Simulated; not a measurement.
# ZrO2 (Pca2_1): V_O (site 1), q = −1, part 2 of 2

One charge state (−1) of a vacancy in ZrO2 (Pca2_1), run in a cell of 96 host atoms with 1 O taken out.

Plane-wave PAW DFT, PBEsol; relaxation and single points of a defect supercell at fixed charge in a uniform background.

So far: Starting point; Relaxation, PBEsol.

### 2. Relaxation, PBEsol (continued)

Level of this step: plane-wave PAW DFT, PBEsol; relaxation of all atoms of a defect supercell at fixed charge in a uniform background; PAW set soft_1.

Step by step:

| step | energy less that of the first step (eV) | largest force component (eV/Å) |
| --- | --- | --- |
| 1 | 0.0000 | 1.8953 |
| 2 | -1.3671 | 0.9354 |
| 3 | -1.5032 | 1.2967 |
| 4 | -1.9390 | 0.3989 |
| 5 | -2.0166 | 0.1048 |
| 6 | -2.0222 | 0.0713 |
| 7 | -2.0227 | 0.0885 |
| 8 | -2.0247 | 0.0258 |
| 9 | -2.0249 | 0.0122 |

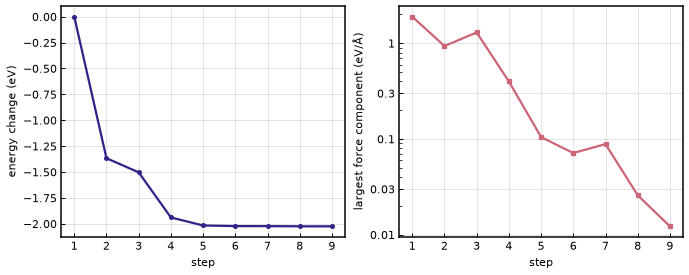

Energy and largest force along the relaxation.

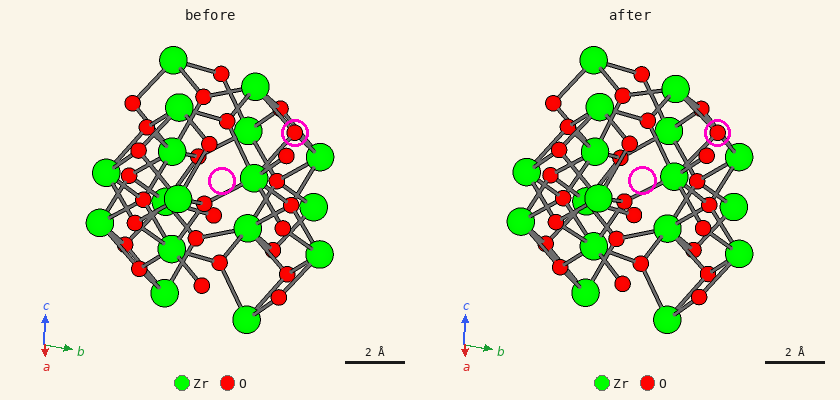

Before and after: the atoms that start within 5 Å of the centre. O40, which moves most, is ringed if it is among them. A ring with no atom in it marks the empty centre.

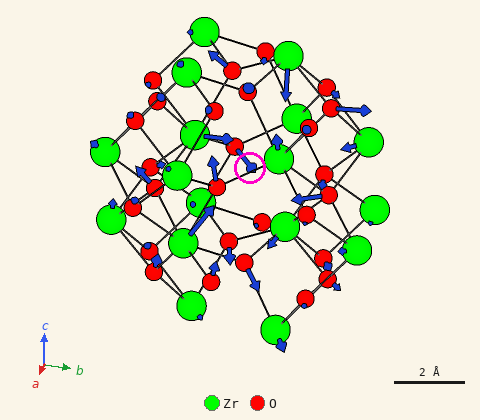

Displacements in the relaxation from the typed sites near the centre, exaggerated, the mean shift taken out; the longest in the cell stands for 0.10 Å. A ring marks the centre wherever it is empty.

The atoms that moved most (Å, from the sites as typed, ahead of the random displacement, the mean shift of all atoms taken out):

| atom | dx | dy | dz | length |
| --- | --- | --- | --- | --- |
| O40 | 0.056 | 0.088 | 0.011 | 0.105 |
| O42 | 0.083 | 0.051 | -0.033 | 0.103 |
| Zr50 | -0.067 | 0.049 | 0.058 | 0.102 |
| Zr79 | 0.046 | 0.073 | 0.005 | 0.087 |
| Zr28 | 0.015 | -0.002 | -0.078 | 0.080 |
| O91 | -0.018 | -0.075 | -0.018 | 0.079 |
| O90 | -0.040 | -0.015 | 0.051 | 0.067 |
| O61 | -0.006 | 0.028 | -0.056 | 0.063 |

The largest force component ends at 0.0122 eV/Å, within the tolerance of 0.02 eV/Å. The energy fell by 2.02 eV, counted from the randomly displaced start.

Neighbours of the ideal centre at the end:

| atom | distance (Å) |
| --- | --- |
| Zr79 | 1.958 |
| Zr77 | 2.124 |
| Zr4 | 2.163 |
| O91 | 2.456 |
| O42 | 2.632 |
| O90 | 2.685 |
| O48 | 2.818 |
| O85 | 2.854 |
| O92 | 2.859 |
| O61 | 2.862 |

### 3. Single point on the relaxed structure

The relaxed structure is kept and the sampling changed to a 2×2×2 shifted mesh. This run also reports how far each state near the gap is spread, and the spin density at the nuclei.

The sampling is now a 2×2×2 shifted mesh.

File qm1_M1.point/input.yaml:

```yaml
crystal:
  checkpoint: "../qm1_M1.relax.run"
  host: checkpoint
total_charge: -1
basis:
  ecutwfc: 420
  xc_grid: 2
hamiltonian:
  xc: pbesol
  pseudopotentials: { kind: paw, paw: { folder: soft_1 }, xc_functional: pbe }
kpoints:
  mp_grid: { grid: [2, 2, 2], shift: [0.5, 0.5, 0.5] }
magnetization:
  spin_polarized: true
  initial_magnetization: 1
  spin_locking: { lock_magnetization: hard }
scf:
  occupations: { method: fermi_dirac, width: 0.01 }
  max_iter: 80
output:
  forces: true
  eigenvalues: true
  charged_corrections:
    epsilon: [5.41, 5.73, 5.43]
    static_epsilon: [22.67, 29.02, 27.41]
    defect_position: [0.548941, 0.534978, 0.554299]
  eigenstates: { localisation: true }
  populations: true
  efg: {}
  band_densities: [{ bands: [v1, v1] }, { bands: [c1, c1] }]
  write_density: true
  write_potential: true
  volumetric_format: npy
checkpoint:
  read: "../qm1_M1.relax.run"
  write: "../qm1_M1.point.run"
  compress: false
  write_wavefunctions: false
  write_every: 100000
```

On the command line:

```bash
dft run input.yaml --threads 8 --pin off --max-ram 15073MiB --backend cpu --events-out ev --progress --plain --runs-dir out
```

Numbers of over 12 decimals in the logs are rounded to 6 here.

The program printed:

```text
[...]
crystal.checkpoint: the structure is that of <dir>, a `relax` run, at its step 9: its result, under pbesol at a charge of -1 e; 95 atoms read, 0 with a starting moment; crystal.structure_sha256 for this input is
Zr: output.efg is read without spin–orbit coupling, which moves field gradients at and beside such atoms by some per cent and up to a factor of two; PAW files take it under magnetization.noncollinear and magnetization.spin_orbit
[...]
Crystal: 95 atoms, lattice volume = 1076.888 Å³
Basis set: ecut = 420 eV, 21045 PW (Γ), exchange–correlation on 144×160×144 points (8 copies of the dense FFT grid, shifted against one another)
Bands: 477, of which v1, the nominal top of the filled ones, is band 382 counted from 1 (381 counted from 0)
Symmetry: 1 space group operations
[...]
k-points: 4 of 8 (time reversal used)
[...]
Stability of the state it starts from, as read at its close in the collinear treatment: not read negative (Ritz values of 1 − χ₀K, real part plus size of imaginary part, from 1.1 to 1.8, by its mixing steps under no symmetry); [...]
Starting moments: Σ|m| = 1 μB on 95 of 95 sites; this step starts from the density that it was given
[...]
iter 1 solved again at ethr=7.40e-8 eV; its pass at ethr=3.10e-3 eV (dr2=5.65e-4 eV) is discarded
[...]
SCF iter   6: F=-167604.823954 eV  HF=-167604.823954 eV  |F-HF|=1.63e-8  |Δ(HF+E_count)|=   3.54e-8  Δρ=9.50e-7 (↑9.50e-7 ↓9.09e-7)  dr2=2.84e-8  dr2_m=7.52e-10  M=1.000 μB ∫|m|=1.069 μB  ethr=1.31e-11  ⟨swp⟩=9.2  Hψ=20509  notcnv=0
SCF 1 converged in 6 iterations: F = -167604.823954 eV  dr2 = 2.84e-8
[...]
SCF converged after 6 iterations
[...]
Magnetization: 1.0000 μB (382.0000 up, 381.0000 down)
Absolute magnetization: 1.0767 μB (∫|ρ↑−ρ↓|, with the PAW one-centre terms)
[...]
Per-site moments (μB) at R_I (Å): [(0.00100597, 0.839268), (0.00233408, 0.842428), (0.000698534, 0.837592), [... 92 left out ...]
Free energy (F): -167604.823954 eV
[...]
Internal energy: -167604.823954 eV  (E = F + TS)
E sigma→0 (E₀):  -167604.823954 eV
Fermi energy:    14.690553 (↑ 14.755999, ↓ 14.261302) eV
[...]
--- Forces (eV/Å), atoms counted from 1 ---
  atom   1  Zr    -0.00233411     0.01158454     0.00068033
  atom   2  Zr    -0.00852202     0.00856072    -0.00122418
  [... 1 atom left out ...]
  atom   4  Zr     0.00425856     0.00256628    -0.00430363
  [... 37 atoms left out ...]
  atom  42  O      0.00759866     0.00222372     0.00441940
  [... 5 atoms left out ...]
  atom  48  O      0.00243713     0.00457008    -0.00139427
  [... 12 atoms left out ...]
  atom  61  O     -0.00875768     0.00124571     0.01403484
  [... 15 atoms left out ...]
  atom  77  Zr    -0.00013833    -0.00400370     0.01059300
  [... 1 atom left out ...]
  atom  79  Zr     0.01765655     0.00240095     0.01756986
  [... 5 atoms left out ...]
  atom  85  O     -0.00792708    -0.00581652     0.00312020
  [... 4 atoms left out ...]
  atom  90  O     -0.00121213     0.00405391     0.00432564
  atom  91  O      0.00704608    -0.01021868     0.00871975
  atom  92  O     -0.00032870     0.00163271    -0.00276385
  [... 3 atoms left out ...]
  max |Σ_I F_I| component: 2.71e-5 eV/Å
--- PAW observables at the nuclei: V_zz in 10²¹ V/m², potentials from the cell's mean, atoms counted from 1 ---
  [... 6 lines on atoms farther from the defect left out ...]
  atom   4  Zr V_zz =   +10.462984   η = 0.3845   by run symmetry: allowed
            electrostatic potential = -5926.634870 V   contact ρ = 507899.551199 e/Å³   contact ρ_s (e/Å³): all electrons +0.265402, valence +0.293476
  [... 74 lines on atoms farther from the defect left out ...]
  atom  42  O  V_zz =    +1.595989   η = 0.7630   by run symmetry: allowed
[...]
atom  48  O  V_zz =    +1.918292   η = 0.2803   by run symmetry: allowed
[...]
atom  61  O  V_zz =    +2.310850   η = 0.9783   by run symmetry: allowed
[...]
atom  77  Zr V_zz =    -6.259345   η = 0.8061   by run symmetry: allowed
[...]
atom  79  Zr V_zz =    +8.416026   η = 0.7841   by run symmetry: allowed
[...]
atom  85  O  V_zz =    -1.795885   η = 0.5330   by run symmetry: allowed
[...]
atom  90  O  V_zz =    -1.960742   η = 0.8690   by run symmetry: allowed
[...]
atom  91  O  V_zz =    +1.757709   η = 0.8617   by run symmetry: allowed
[...]
atom  92  O  V_zz =    +2.161220   η = 0.2989   by run symmetry: allowed
[...]
F Makov-Payne    = n/a  (the rows are of the electrons' constant alone; dft place-levels tells what screens the charge)
[...]
--- Band table (eV; the first three rows and the last of 8) ---
[...]
[... further k-points left out ...]
--- Löwdin populations: 95 sites ---
  site symbol       q [e]    m [muB]
     0     Zr     10.5888     0.0021
     1     Zr     10.5847     0.0074
  [... 1 atom left out ...]
     3     Zr     10.7971     0.0625
  [... 37 atoms left out ...]
    41      O      6.6606    -0.0007
  [... 5 atoms left out ...]
    47      O      6.6664     0.0043
  [... 12 atoms left out ...]
    60      O      6.6422     0.0058
  [... 15 atoms left out ...]
    76     Zr     10.8190     0.1513
  [... 1 atom left out ...]
    78     Zr     10.8329     0.2213
  [... 5 atoms left out ...]
    84      O      6.6431     0.0037
  [... 4 atoms left out ...]
    89      O      6.6564     0.0036
    90      O      6.6572    -0.0003
    91      O      6.6477     0.0046
  [... 3 atoms left out ...]
  spilling = 0.004294 (of n_electrons = 763.000000)
--- Band densities, each state counted as filled ---
  window                                       electrons  max residual (eV)  cut levels
  bands: [v1, v1]                    1.000000 + 1.000000             2.1e-4           0
  bands: [c1, c1]                    1.000000 + 1.000000             1.1e-4           0
```

The job ended after 4.5 min (8 threads of Arm Neoverse V1, shared host; peak memory 9.4 GiB; 35 min of CPU time).

The column dr2 measures how far the density is from self-consistency, as an energy; F and HF (Harris–Foulkes) agree once it is small.

Under PBEsol at a 2×2×2 shifted mesh the largest force component on this structure is 0.02 eV/Å.

From eigenstates.tsv, first k-point; energies on the run's zero. The participation number counts the atoms that a state is spread over, of 95; bands count from 0.

| spin | band | energy (eV) | occupation | participation | largest share on | share |
| --- | --- | --- | --- | --- | --- | --- |
| down | 375 | 10.740 | 1.00 | 23.7 | O46 | 0.10 |
| down | 376 | 10.775 | 1.00 | 20.5 | O35 | 0.12 |
| down | 377 | 10.815 | 1.00 | 37.1 | O69 | 0.07 |
| down | 378 | 10.884 | 1.00 | 23.4 | O69 | 0.11 |
| down | 379 | 10.927 | 1.00 | 26.6 | O70 | 0.07 |
| down | 380 | 13.707 | 1.00 | 8.9 | Zr79 | 0.21 |
| down | 381 | 14.813 | 0.00 | 22.9 | Zr79 | 0.12 |
| down | 382 | 14.980 | 0.00 | 54.6 | Zr29 | 0.05 |
| down | 383 | 15.019 | 0.00 | 49.3 | Zr1 | 0.05 |
| down | 384 | 15.057 | 0.00 | 49.9 | Zr79 | 0.06 |
| down | 385 | 15.084 | 0.00 | 46.3 | Zr79 | 0.06 |
| up | 376 | 10.773 | 1.00 | 19.9 | O35 | 0.12 |
| up | 377 | 10.813 | 1.00 | 37.3 | O69 | 0.07 |
| up | 378 | 10.883 | 1.00 | 23.0 | O69 | 0.11 |
| up | 379 | 10.926 | 1.00 | 26.1 | O70 | 0.07 |
| up | 380 | 13.538 | 1.00 | 9.3 | Zr79 | 0.21 |
| up | 381 | 14.568 | 1.00 | 16.7 | Zr79 | 0.16 |
| up | 382 | 14.960 | 0.00 | 52.1 | Zr79 | 0.05 |
| up | 383 | 15.006 | 0.00 | 51.6 | Zr1 | 0.05 |
| up | 384 | 15.031 | 0.00 | 44.2 | Zr79 | 0.08 |
| up | 385 | 15.062 | 0.00 | 51.7 | Zr79 | 0.04 |
| up | 386 | 15.131 | 0.00 | 51.0 | Zr4 | 0.05 |

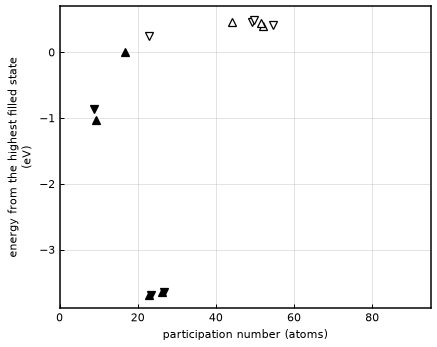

States next to the filling edge at the first k-point: energy against spread. Filled marks are occupied, open marks empty; triangles up and down are the spins.

Under PBEsol at the first k-point of a 2×2×2 shifted mesh, the highest filled state is spin up, spread over 17 of 95 atoms, and the lowest empty one, 0.24 eV above it, is spin down, spread over 23 of 95 atoms.

Valence electrons by atom (Löwdin), nearest atoms first, with the excess over far atoms of the same element, which can also hold differences between inequivalent host sites (the log counts sites from 0):

| atom | distance from the centre (Å) | electrons | excess |
| --- | --- | --- | --- |
| Zr79 | 1.96 | 10.833 | 0.242 |
| Zr77 | 2.12 | 10.819 | 0.229 |
| Zr4 | 2.16 | 10.797 | 0.207 |
| O91 | 2.46 | 6.657 | -0.011 |
| O42 | 2.63 | 6.661 | -0.007 |
| O90 | 2.69 | 6.656 | -0.011 |
| O48 | 2.82 | 6.666 | -0.001 |
| O85 | 2.85 | 6.643 | -0.025 |

The largest moments in the atoms' spheres: Zr79 0.08, Zr28 0.05, Zr77 0.05, Zr50 0.02, Zr4 0.02, Zr26 0.01 μB.

Isotropic hyperfine couplings from the contact spin densities (Fermi contact term with core polarisation, no dipolar part), the largest:

| atom | isotope | distance from the centre (Å) | contact spin density (e/Å³) | A (MHz) |
| --- | --- | --- | --- | --- |
| Zr79 | 91Zr | 1.96 | -0.366 | 22.7 |
| Zr77 | 91Zr | 2.12 | -0.300 | 18.5 |
| Zr4 | 91Zr | 2.16 | 0.265 | -16.4 |
| Zr28 | 91Zr | 3.36 | -0.202 | 12.5 |
| Zr50 | 91Zr | 3.16 | -0.116 | 7.2 |
| Zr73 | 91Zr | 5.12 | 0.115 | -7.1 |
| O61 | 17O | 2.86 | 0.0749 | -6.7 |
| O12 | 17O | 3.02 | 0.0726 | -6.5 |
| Zr78 | 91Zr | 4.50 | 0.0851 | -5.3 |
| O9 | 17O | 4.26 | 0.0565 | -5.1 |

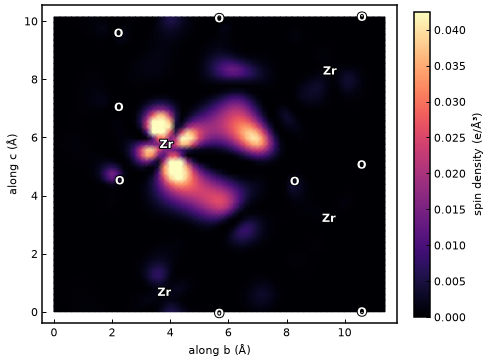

Spin density in the bc plane at fractional x = 0.549, through the centre, with atoms of O and Zr within 0.45 Å of it.

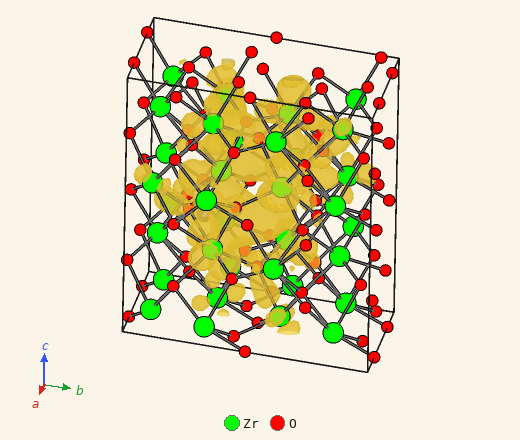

Surface of spin density = 0.0036 e/Å³, which holds about 70 % of the integral of its size. Bonds to atoms that aren't drawn are left out.

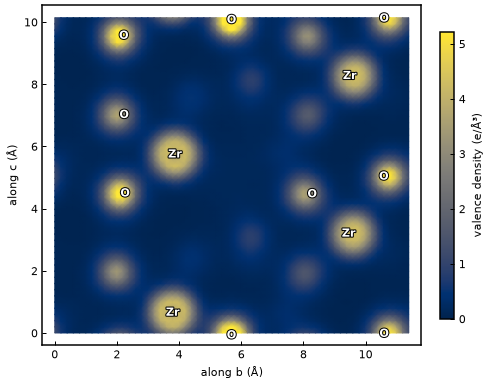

Valence density in the bc plane at fractional x = 0.549, through the centre, with atoms of O and Zr within 0.45 Å of it. It is the smooth field of the valence electrons, not physical close to the nuclei.

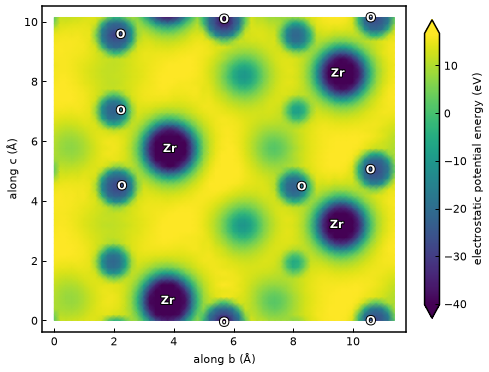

Electrostatic potential energy in the bc plane at fractional x = 0.549, through the centre, with atoms of O and Zr within 0.45 Å of it. With pseudopotentials it is smooth inside the atoms' cores, unlike the true potential.

From the caveats of place-levels on the PBEsol run of this state at a 2×2×2 shifted mesh, each cut to its opening words:

- charge −1 (1 μB): it parts from the run at its places by a charge that spreads by about 2.1 Å along one vector (1.8 Å or more is wide), by its potential at epsilon [5.41, 5.73, [...]
- charge −1 (1 μB): its displacements don't fall off away from the defect: farther atoms stand 0.016 Å off the host's places

### 4. Outcome

```
charge                                                                 : −1
total moment                                                           : 1.00 μB, locked in the input
energy gained in the first finished relaxation of this state as set up : 2.02 eV, from the randomly displaced start
largest displacement from the ideal sites                              : 0.10 Å
atoms nearest to the centre                                            : Zr 1.96, Zr 2.12, Zr 2.16, O 2.46, O 2.63, O 2.69 Å
correction by place-levels, image charge and alignment (PBEsol)        : 0.12 eV
highest filled state at the first k-point                              : spin up, spread over 17 of 95 atoms
lowest empty state at the first k-point                                : 0.24 eV above it, spin down, spread over 23 of 95 atoms
largest contact hyperfine coupling                                     : 23 MHz (91Zr, Zr79)
```

**Reading.** At charge −1 the cell relaxes by 2.02 eV from its start (a figure that depends in part on that start) in its first finished relaxation; after the last one (PBEsol) atoms stand up to 0.10 Å from the ideal sites; at the first k-point the highest filled state is spread over 17 of 95 atoms and the lowest empty one lies 0.24 eV above it. place-levels (PBEsol) holds charge −1 at 1 μB, and puts (0/−1) at 3.75 eV above the valence top, with a gap of 3.86 eV. The energy fell by 2.025 eV from the randomly displaced start; against the sites as typed, O40 ends farthest off, by 0.10 Å, once the mean shift is taken out. Against a neutral run at the same places, place-levels reads the difference in charge as wide (2.10 Å where it is widest against the cell, wide from 1.76 Å); the carrier so read can be that of either run. What this leaves open: PBEsol makes the gap too small and tends to spread out bound carriers.

[Logs are printed without paths, hosts, clocks, repeated set-up lines and the standing remarks that a program may print on its own settings, such as how far it seeks lower states.]

[Hosts, paths, dates, database ids (printed as entryN), source tags and the programs' standing remarks are cut or masked in the printed files.]

[A defect's name tells the site on which it was built; relaxed atoms can leave that site.]

[For some hosts the program warned that the k-mesh of the response run may be too coarse for force constants and the static dielectric constant; such warnings are not shown here.]
